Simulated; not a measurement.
# As on the O site in Al₂O₃: how the atoms around it move

As on the O site in Al₂O₃, a crystal with space group R3̄c: charge state +1, in a supercell of 80 atoms. The atoms were relaxed with PBEsol.

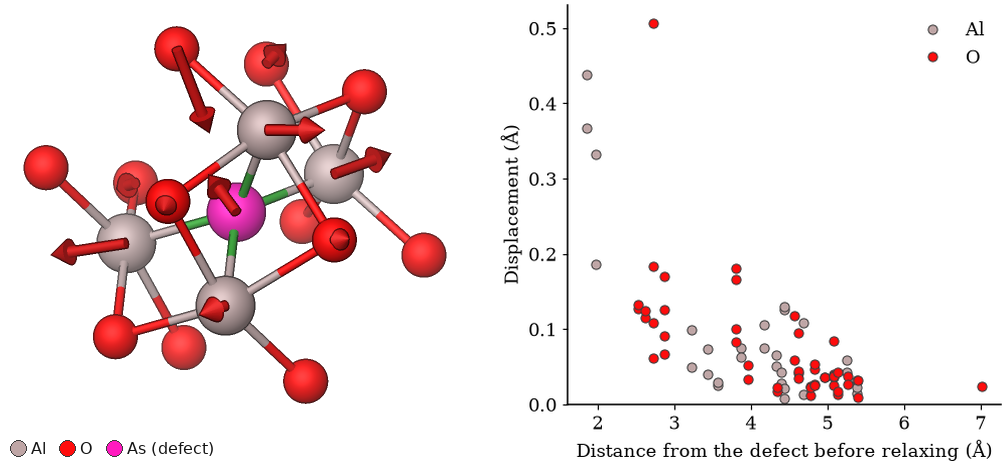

Left: the surroundings of the defect before relaxing, with arrows 3 times as long as the displacements. Right: how far each other atom moves.

The nearest neighbours of the As atom are four Al. Their distance from it grows from 1.92 to 2.25 Å on average. One O from farther out comes as near as that, 2.09 Å away. As itself leaves the site's centre by 0.29 Å. The largest displacement of another atom is 0.51 Å; beyond 4.8 Å, half the shortest distance between a defect and its periodic image, no atom moves by more than 0.09 Å.

Cost of the run (relaxation of atoms, PBEsol, Al32AsO47, 80 atoms, charge +1, k-mesh 1×1×1, cutoff 420 eV): 4.1 min of wall time on 4 threads of Arm Neoverse N1, shared host.
